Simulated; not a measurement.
Geometry relaxation, with input and output: Al$_{3}$VGa$_{12}$N$_{16}$ (part 1 of 3)

System: Al$_{3}$VGa$_{12}$N$_{16}$ (defect cell, 32 atoms in the cell).
Method: DFT PBE, scalar-relativistic, plane waves, PAW, spin-polarised.

The structure derives from a Materials Project entry. It belongs to a series of runs on one base structure; here: V on a Al site (b), charge +0, atoms relaxed at the host's cell, started again with a moment of 4 μB. Figures and captions count atoms from 1; the log counts them from 0 in places.

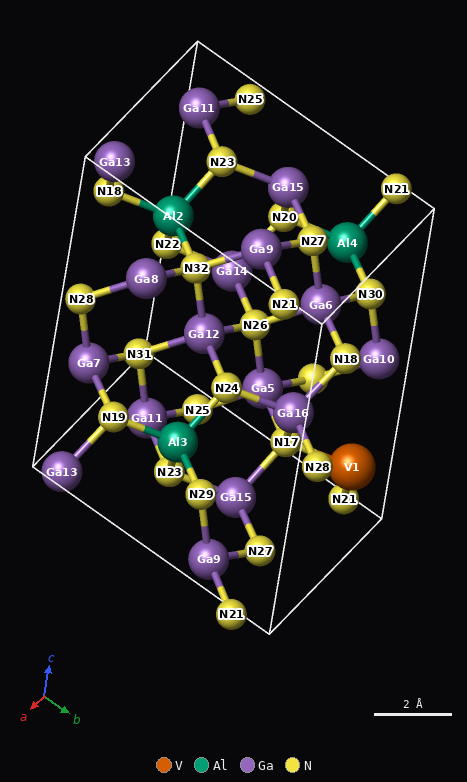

Fig. 1: The starting structure (ball-and-stick view of the cell of the calculation, seen at an oblique angle; atoms are numbered from 1 in the order of the input). An atom can appear more than once, as a periodic image.

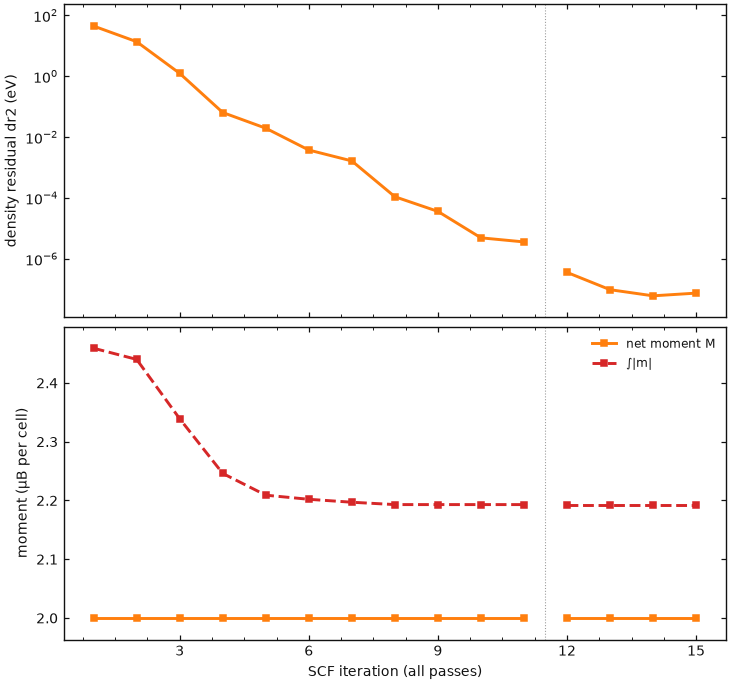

Fig. 2: Convergence of the self-consistent field: density residual dr2 and magnetic moment against the SCF iteration. The dotted lines part the SCF passes of the relaxation: geometry steps, rejected trials and re-solves on a re-selected basis. The passes take 11 and 4 iterations. The net moment stays at 2.0 μB per cell.

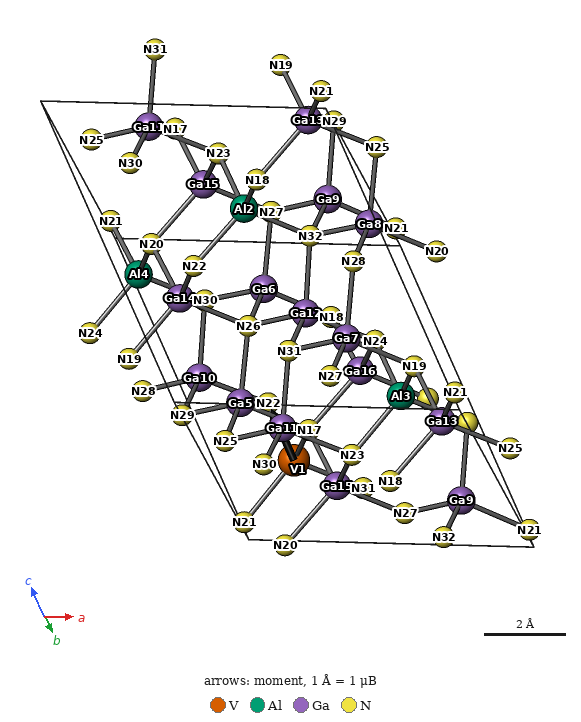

Fig. 3: Magnetic moments of the sites as black arrows (ball-and-stick view of the cell of the calculation, seen at an oblique angle; bonded neighbours outside the cell are drawn too; atoms are numbered from 1 in the order of the input); small moments hardly show. The run is collinear, so the axis drawn is arbitrary. Site moments: V1 (1.41 μB). They are counted near the atoms and needn't add up to the moment of the cell.

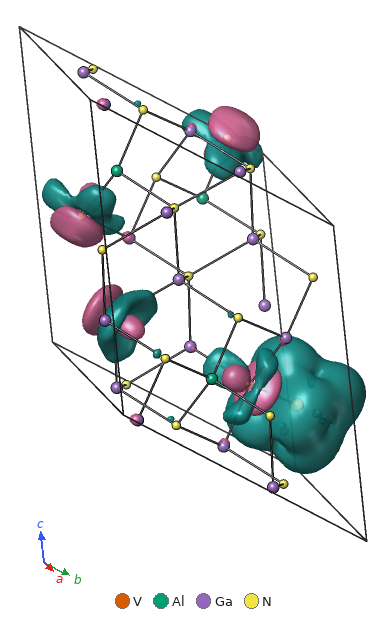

Fig. 4: Isosurfaces of the magnetisation density (up minus down) at +0.006 (teal) and −0.006 e/Å³ (pink), seen slightly off an axis. Sticks mark near contacts. The outline is the calculation cell. The spin density sits on V: +1.4 μB in one cell of 32 atoms. The cell of the calculation (32 atoms) carries 2.0 μB net. In a PAW calculation such maps are meaningful between the atoms, not at the nuclei.

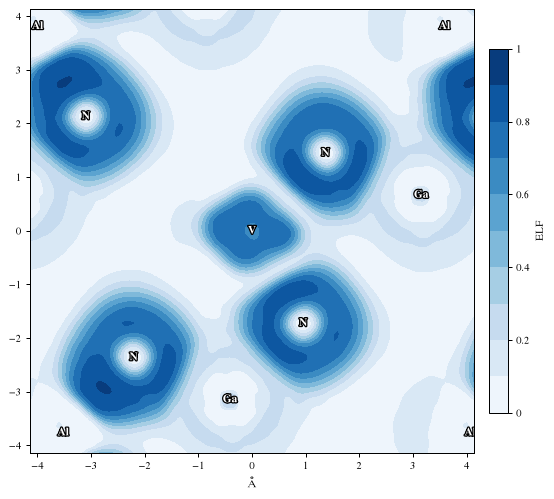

Fig. 5: ELF on the (001) plane of the calculation cell. The section cuts through V, Al, Ga and N sites. Al–N (1.92 Å): the ELF peaks at about 0.90 between the atoms (a shared but strongly polarised pair). Ga–N (1.97 Å): the ELF is about 0.45 at the midpoint. V–N (1.97 Å): the ELF is about 0.30 at the midpoint. The strong features right at V lie inside the PAW spheres (semicore, d or f shells) and say nothing about bonding.

The input and output of the run follow.

Input:
```yaml
crystal:
  lattice:
    - [-5.189705928, 0.0, -5.5320303147]
    - [-5.1974839524, 0.0, 5.5322870759]
    - [5.1935949402, 6.3908402029, -0.0001283806]
  atoms:
    - { symbol: V, position: [0.2873128126, 0.9551679484, 0.25], spin: 4.0 }
    - { symbol: Al, position: [0.5423213544, 0.2097199817, 0.7519850448] }
    - { symbol: Al, position: [0.7919154999, 0.4586653594, 0.25] }
    - { symbol: Al, position: [0.0403363096, 0.7077349369, 0.7480149552] }
    - { symbol: Ga, position: [0.2079570204, 0.5403508095, 0.25] }
    - { symbol: Ga, position: [0.4579535622, 0.7936021978, 0.7501523767] }
    - { symbol: Ga, position: [0.7094343363, 0.0435203711, 0.25] }
    - { symbol: Ga, position: [0.9578011854, 0.2934498211, 0.7498476233] }
    - { symbol: Ga, position: [0.832057523, 0.6645570773, -0.0019818744] }
    - { symbol: Ga, position: [0.0840393975, 0.9165389517, 0.5019818744] }
    - { symbol: Ga, position: [0.3352501975, 0.1665785462, -0.0005979188] }
    - { symbol: Ga, position: [0.5858481163, 0.417176465, 0.5005979188] }
    - { symbol: Ga, position: [0.9150043679, 0.0837612309, -0.0020843383] }
    - { symbol: Ga, position: [0.1670887062, 0.3358455692, 0.5020843383] }
    - { symbol: Ga, position: [0.4179470103, 0.5816743993, -0.0013021061] }
    - { symbol: Ga, position: [0.6692491164, 0.8329765054, 0.5013021061] }
    - { symbol: "N", position: [0.3986823905, 0.7280650327, 0.25] }
    - { symbol: "N", position: [0.6432355312, 0.9859216161, 0.7486010189] }
    - { symbol: "N", position: [0.8965576779, 0.2367704968, 0.25] }
    - { symbol: "N", position: [0.1446345123, 0.4873205973, 0.7513989811] }
    - { symbol: "N", position: [0.0182285091, 0.8504425659, -0.0098380645] }
    - { symbol: "N", position: [0.2780665735, 0.1102806304, 0.5098380645] }
    - { symbol: "N", position: [0.5307714277, 0.3546332032, 0.0007539549] }
    - { symbol: "N", position: [0.7800174728, 0.6038792484, 0.4992460451] }
    - { symbol: "N", position: [0.1063718762, 0.2720751319, -0.0012158788] }
    - { symbol: "N", position: [0.357587755, 0.5232910108, 0.5012158788] }
    - { symbol: "N", position: [0.6061638785, 0.7732160663, -0.0001317743] }
    - { symbol: "N", position: [0.8562956528, 0.0233478406, 0.5001317743] }
    - { symbol: "N", position: [0.9766373782, 0.6438041419, 0.25] }
    - { symbol: "N", position: [0.2254276418, 0.8921793939, 0.7506647136] }
    - { symbol: "N", position: [0.4798402577, 0.1467401522, 0.25] }
    - { symbol: "N", position: [0.7247629283, 0.3915146803, 0.7493352864] }
  host:
    lattice:
      - [5.1935949402, 0.0, -0.0001283806]
      - [0.0, 3.1954201014, 0.0]
      - [-0.0038890122, 0.0, 5.5321586953]
    atoms:
      - { symbol: Al, position: [0.0005224614, 0.5, 0.6673119596] }
      - { symbol: Ga, position: [0.4991303626, 0.5, 0.3351907156] }
      - { symbol: Ga, position: [0.4991927328, 0.0, 0.8312983425] }
      - { symbol: Ga, position: [0.9998066575, 0.0, 0.1662298079] }
      - { symbol: "N", position: [0.1193080174, 0.5, 0.3411965517] }
      - { symbol: "N", position: [0.1169919226, 0.0, 0.8253068741] }
      - { symbol: "N", position: [0.6201889506, 0.0, 0.1661594755] }
      - { symbol: "N", position: [0.632458905, 0.5, 0.6673072731] }
basis:
  ecutwfc: 420
  xc_grid: 2
kpoints:
  mp_grid: { grid: [2, 2, 2], shift: [0.5, 0.5, 0.5] }
hamiltonian:
  xc: pbe
scf:
  occupations: { method: gaussian, width: 0.01 }
output:
  forces: true
  stress: false
  eigenvalues: true
  populations: true
  charged_corrections:
    defect_position: [0.29108279, 0.95839475, 0.25]
    epsilon: [[11.0354, 0.0, -0.0101], [0.0, 9.861, 0.0], [-0.0101, 0.0, 9.8862]]
  write_density: true
  write_potential: true
  elf: true
  volumetric_format: npy
magnetization:
  spin_polarized: true
relax:
  adjacent_minimum: "off"
  f_tol: 0.025
  max_steps: 45
```

Launch command:
```bash
dft run input.yaml --threads 4 --pin off --max-ram 10240MiB --backend cpu --events-out ev --progress --plain --runs-dir out
```

Log:
```
Warning: where an SCF of this run starts from atoms to list the orders of its open shells, V (site 0, from 0) starts with 3.00 μB on its 3d shell, in the place of the 4.00 μB that the deck gives it: its open shells can hold no more by Hund's first rule. To start from spheres of the given moment, type scf.initial_density.shell_occupations: []
Engine: dft, aarch64-unknown-linux-gnu
Pseudopotentials: kind: paw
Pseudopotential: V, paw, valence charge 13, recommended cutoff 420 eV (normal), V.paw
Pseudopotential: Al, paw, valence charge 3, recommended cutoff 420 eV (normal), Al.paw
Pseudopotential: Ga, paw, valence charge 13, recommended cutoff 420 eV (normal), Ga.paw
Pseudopotential: N, paw, valence charge 5, recommended cutoff 420 eV (normal), N.paw
Functional definition: PBE
  parameter kappa = 0.804
  parameter beta = 0.06672455060314922
  exchange = pbe_x(kappa = kappa, mu = beta*pi^2/3)
  correlation = pbe_c(beta = beta)
Crystal: 32 atoms, lattice volume = 367.241 Å³
Basis set: ecut = 420 eV, 7191 PW (Γ), exchange–correlation on 108×108×120 points (8 copies of the dense FFT grid, shifted against one another)
Bands: 163, of which v1, the nominal top of the filled ones, is band 129 counted from 1 (128 counted from 0)
Symmetry: 2 space group operations
Space group: Cm (ITA 8), of the structure as read, at distance tolerance 7.2e-5 Å
Magnetic group: BNS 8.32 (UNI 39), of the structure as read, at distance tolerance 7.2e-5 Å
k-points: 3 of 8 (time reversal used)
Non-local potential: V, projectors of the file, l = 0: 3, l = 1: 2, l = 2: 3, l = 3: 1
Non-local potential: Al, projectors of the file, l = 0: 2, l = 1: 2, l = 2: 1
Non-local potential: Ga, projectors of the file, l = 0: 2, l = 1: 2, l = 2: 3, l = 3: 1
Non-local potential: N, projectors of the file, l = 0: 2, l = 1: 2, l = 2: 1
PAW form: soft (Blöchl's): semilocal exchange-correlation on the pseudo side does not see the compensation charge
PAW one-centre angular grid: V, 590 points (default); XC on 64 Gauss nodes
PAW one-centre angular grid: Al, 110 points (default); XC on 64 Gauss nodes
PAW one-centre angular grid: Ga, 590 points (default); XC on 64 Gauss nodes
PAW one-centre angular grid: N, 110 points (default); XC on 64 Gauss nodes
Initial density: superposition of atomic densities (chi_scale 0.1, normalization cell, long waves kept (reshape's long-wave potential 0.10 eV rms))
Starting moments: Σ|m| = 4 μB on 1 of 32 sites
Initial wavefunctions: pseudopotential atomic-orbital guess
Functional: x = pbe(κ = 0.804, μ = 0.2195149727645171), c = pbe(β = 0.06672455060314922)
SCF iter   1: F=—  HF=-56095.801666 eV  |F-HF|=—  |Δ(HF+E_count)|=         —  Δρ=5.65e-2 (↑5.49e-2 ↓5.65e-2)  dr2=4.44e1  dr2_m=4.85e-1  M=2.000 μB ∫|m|=2.459 μB  β_m=0.30  ethr=3.10e-3  ⟨swp⟩=6.0  Hψ=3376  notcnv=0  defer=17
Mixer restart at iter 1: flushing history
preconditioner: auto → Resta (q_TF=auto, 2.572 Å⁻¹)  ε∞=4.7  [insulator: Δε(μ)=0.996 eV  Ē_g=16.011 eV  σ=0.010 eV  W_gap=1.00  n_scr=100 (ndim 8)  ℏωp=30.6 eV  f_vac=0.000  D(μ)=0.00/eV (n_scr^D=0)  ε∞_Penn≈4.7]
spin=Collinear: Resta preconditioning applied to the charge; magnetization (m = ρ↑ − ρ↓) channel mixes plain (no charge-response kernel on spin).
SCF iter   2: F=—  HF=-56087.202332 eV  |F-HF|=—  |Δ(HF+E_count)|=    8.60e0  Δρ=3.29e-2 (↑3.15e-2 ↓3.29e-2)  dr2=1.36e1  dr2_m=2.71e-1  M=2.000 μB ∫|m|=2.440 μB  β_m=0.47  ethr=3.10e-3  ⟨swp⟩=2.0  Hψ=1442  notcnv=0  defer=170
SCF iter   3: F=—  HF=-56084.535254 eV  |F-HF|=—  |Δ(HF+E_count)|=    2.67e0  Δρ=1.21e-2 (↑1.21e-2 ↓1.20e-2)  dr2=1.24e0  dr2_m=8.02e-2  M=2.000 μB ∫|m|=2.339 μB  β_m=0.68  ethr=3.10e-3  ⟨swp⟩=2.5  Hψ=1309  notcnv=0  defer=170
SCF iter   4: F=—  HF=-56084.476838 eV  |F-HF|=—  |Δ(HF+E_count)|=   5.84e-2  Δρ=2.46e-3 (↑1.89e-3 ↓2.46e-3)  dr2=6.42e-2  dr2_m=1.82e-3  M=2.000 μB ∫|m|=2.246 μB  β_m=0.68  ethr=4.80e-4  ⟨swp⟩=2.2  Hψ=1931  notcnv=0  defer=170
SCF iter   5: F=—  HF=-56084.489931 eV  |F-HF|=—  |Δ(HF+E_count)|=         —  Δρ=1.78e-3 (↑1.78e-3 ↓1.15e-3)  dr2=1.96e-2  dr2_m=1.51e-3  M=2.000 μB ∫|m|=2.209 μB  β_m=0.68  ethr=2.49e-5  ⟨swp⟩=3.0  Hψ=1807  notcnv=0  defer=170
Mixer restart at iter 5: flushing history
SCF iter   6: F=—  HF=-56084.498053 eV  |F-HF|=—  |Δ(HF+E_count)|=   8.12e-3  Δρ=5.92e-4 (↑4.80e-4 ↓5.92e-4)  dr2=3.76e-3  dr2_m=1.12e-4  M=2.000 μB ∫|m|=2.202 μB  β_m=0.70  ethr=7.58e-6  ⟨swp⟩=3.0  Hψ=1885  notcnv=0  defer=170
SCF iter   7: F=—  HF=-56084.499373 eV  |F-HF|=—  |Δ(HF+E_count)|=   1.32e-3  Δρ=4.19e-4 (↑4.19e-4 ↓3.33e-4)  dr2=1.65e-3  dr2_m=5.01e-5  M=2.000 μB ∫|m|=2.197 μB  β_m=0.72  ethr=1.46e-6  ⟨swp⟩=2.0  Hψ=1783  notcnv=0  defer=170
SCF iter   8: F=—  HF=-56084.500322 eV  |F-HF|=—  |Δ(HF+E_count)|=   9.49e-4  Δρ=8.60e-5 (↑8.26e-5 ↓8.60e-5)  dr2=1.10e-4  dr2_m=5.91e-7  M=2.000 μB ∫|m|=2.193 μB  β_m=0.79  ethr=6.38e-7  ⟨swp⟩=2.0  Hψ=1754  notcnv=0  defer=170
SCF iter   9: F=—  HF=-56084.500431 eV  |F-HF|=—  |Δ(HF+E_count)|=   1.09e-4  Δρ=5.43e-5 (↑5.43e-5 ↓3.29e-5)  dr2=3.63e-5  dr2_m=6.63e-7  M=2.000 μB ∫|m|=2.193 μB  β_m=0.78  ethr=4.27e-8  ⟨swp⟩=2.0  Hψ=1749  notcnv=0  defer=170
SCF iter  10: F=—  HF=-56084.500434 eV  |F-HF|=—  |Δ(HF+E_count)|=   2.95e-6  Δρ=2.49e-5 (↑2.49e-5 ↓1.61e-5)  dr2=4.92e-6  dr2_m=1.89e-7  M=2.000 μB ∫|m|=2.193 μB  β_m=0.75  ethr=1.41e-8  ⟨swp⟩=2.0  Hψ=1752  notcnv=0  defer=170
SCF iter  11: F=-56084.500434 eV  HF=-56084.500437 eV  |F-HF|=3.11e-6  |Δ(HF+E_count)|=   2.44e-6  Δρ=1.71e-5 (↑1.71e-5 ↓1.05e-5)  dr2=3.61e-6  dr2_m=5.23e-8  M=2.000 μB ∫|m|=2.193 μB  ethr=1.91e-9  ⟨swp⟩=14.3  Hψ=7783  notcnv=0
SCF 1 converged in 11 iterations: F = -56084.500434 eV  dr2 = 3.61e-6
  greatest PAW one-centre occupation: 1.000 electrons in one spin orbital (limit 2), on the V atom at site 0 (counted from 0), in its partial waves of l = 0
relax step   1: F+E_penalty+E_count = -56084.50043370 eV  Δ(F+E_penalty+E_count) = +0.000e0 eV  max|allowed force component| = 3.592e-3 eV/Å  Δτ_max = 0.0000 Å  (11 SCF iters, dr2 threshold 1.56e-5 eV, accepted)
Initial density: handed on by an earlier stage of this run
Starting moments: Σ|m| = 4 μB on 1 of 32 sites; this step starts from the density that it was given
Initial wavefunctions: those handed on with the density
iter 1 solved again at ethr=1.39e-10 eV; its pass at ethr=3.10e-3 eV (dr2=3.60e-7 eV) is discarded
SCF iter   1: F=—  HF=-56084.500436 eV  |F-HF|=—  |Δ(HF+E_count)|=         —  Δρ=8.09e-6 (↑8.09e-6 ↓4.55e-6)  dr2=3.60e-7  dr2_m=2.41e-8  M=2.000 μB ∫|m|=2.193 μB  β_m=0.65  ethr=1.39e-10  ⟨swp⟩=1.0  Hψ=2304  notcnv=0
preconditioner: auto → Resta (q_TF=auto, 2.572 Å⁻¹)  ε∞=4.8  [insulator: Δε(μ)=1.043 eV  Ē_g=15.649 eV  σ=0.010 eV  W_gap=1.00  n_scr=100 (ndim 8)  ℏωp=30.6 eV  f_vac=0.002  D(μ)=0.00/eV (n_scr^D=0)  ε∞_Penn≈4.8]
spin=Collinear: Resta preconditioning applied to the charge; magnetization (m = ρ↑ − ρ↓) channel mixes plain (no charge-response kernel on spin).
SCF iter   2: F=—  HF=-56084.500436 eV  |F-HF|=—  |Δ(HF+E_count)|=   3.55e-7  Δρ=2.68e-6 (↑2.30e-6 ↓2.68e-6)  dr2=9.74e-8  dr2_m=1.86e-9  M=2.000 μB ∫|m|=2.193 μB  β_m=0.55  ethr=1.39e-10  ⟨swp⟩=2.0  Hψ=1752  notcnv=0
SCF iter   3: F=—  HF=-56084.500436 eV  |F-HF|=—  |Δ(HF+E_count)|=   1.36e-7  Δρ=1.70e-6 (↑1.54e-6 ↓1.70e-6)  dr2=6.12e-8  dr2_m=6.69e-10  M=2.000 μB ∫|m|=2.193 μB  β_m=0.77  ethr=3.78e-11  ⟨swp⟩=2.0  Hψ=1740  notcnv=0
SCF iter   4: F=-56084.500436 eV  HF=-56084.500436 eV  |F-HF|=6.90e-8  |Δ(HF+E_count)|=   1.21e-7  Δρ=1.53e-6 (↑1.43e-6 ↓1.53e-6)  dr2=7.51e-8  dr2_m=1.40e-10  M=2.000 μB ∫|m|=2.193 μB  ethr=2.37e-11  ⟨swp⟩=5.8  Hψ=5568  notcnv=0
SCF 2 converged in 4 iterations: F = -56084.500436 eV  dr2 = 7.51e-8
relax step   2: F+E_penalty+E_count = -56084.50043632 eV  Δ(F+E_penalty+E_count) = -2.618e-6 eV  max|allowed force component| = 3.777e-3 eV/Å  Δτ_max = 0.0000 Å  (4 SCF iters, accepted)
SCF converged after 4 iterations
Magnetization: 2.0000 μB (130.0000 up, 128.0000 down)
Absolute magnetization: 2.1897 μB (∫|ρ↑−ρ↓|, with the PAW one-centre terms)
Spin contamination: 0.0122 ħ² per cell (⟨S²⟩ above its minimum at these occupations)
Per-site moments (μB) at R_I (Å): [(1.4110420850394993, 0.8113909673773502), (0.0019601401623627343, 0.7842051640434885), (4.64115765334321e-5, 0.7865367165576475), (0.0019601401623627088, 0.7842051640434888), (0.003193372266321509, 0.8050057948354544), (0.0001316919813698279, 0.8057538140638524), (0.0028192939105662136, 0.8061142390711493), (0.00013169198136975913, 0.8057538140638525), (0.0030491187578850923, 0.8047921243282535), (0.0030491187578853135, 0.8047921243282521), (0.0027826916054016085, 0.8062667361804996), (0.0027826916054015955, 0.8062667361804992), (0.003420007272367162, 0.809802170062463), (0.0034200072723671116, 0.8098021700624626), (0.003371926030432032, 0.8077257732350136), (0.0033719260304321285, 0.8077257732350139), (-0.01448599595835238, 0.8077257732350136), (0.0014324553046423045, 0.7842051640434885), (0.002497061782014507, 0.7865367165576475), (0.0014324553046421563, 0.7842051640434888), (-0.011749985856038472, 0.7852507996737292), (-0.011749985856038463, 0.7852507996737292), (0.0014353931161718327, 0.7864932496367821), (0.0014353931161717355, 0.7864932496367822), (0.00251639520621227, 0.8050057948354544), (0.0025163952062122285, 0.8050057948354544), (0.0027301229387398937, 0.8047921243282535), (0.0027301229387398447, 0.8047921243282521), (0.00011685254588975241, 0.7923751770231097), (0.002123432227386724, 0.7860325429984258), (-0.007195445532198832, 0.8061142390711493), (0.002123432227386705, 0.7860325429984262)]
Free energy (F): -56084.500436 eV
Harris-Foulkes:  -56084.500436 eV  (|F-HF|=6.90e-8)
Internal energy: -56084.500436 eV  (E = F + TS)
E sigma→0 (E₀):  -56084.500436 eV
Fermi energy:    11.644876 eV
--- Per-component energies (eV) ---
  E_band       = -303.691136
  E_kinetic    = 3899.867054
  E_local      = -27363.677387  (includes V_loc(G=0)·N_el)
  E_nonlocal   = 5861.454587
  E_hartree    = 12503.837836
  E_xc         = -2037.021508
  E_vxc        = -2169.149328  (∫ρ·V_xc dr)
  E_paw        = -28472.371624  (= ΣΔE_a)
  E_vpaw       = -5539.867599  (= ΣTr[D̂ρ^β])
  E_aug_tail   = 0.001356  (compensation charges beyond the density's cutoff)
  E_ewald      = -20476.590750
  E_smearing   = -0.000000  (= −TS)
  E_closure    = -0.000000  (closes the sum)
  Σ components = -56084.500436   (vs F -56084.500436, Δ=0.00e0)
```

The PBE relaxation behind this (32 atoms in its input) took 37 s of wall time on 4 threads of Arm Neoverse V2, with a peak memory of 1.5 GiB. The machine was shared with other jobs. The program was a development build.
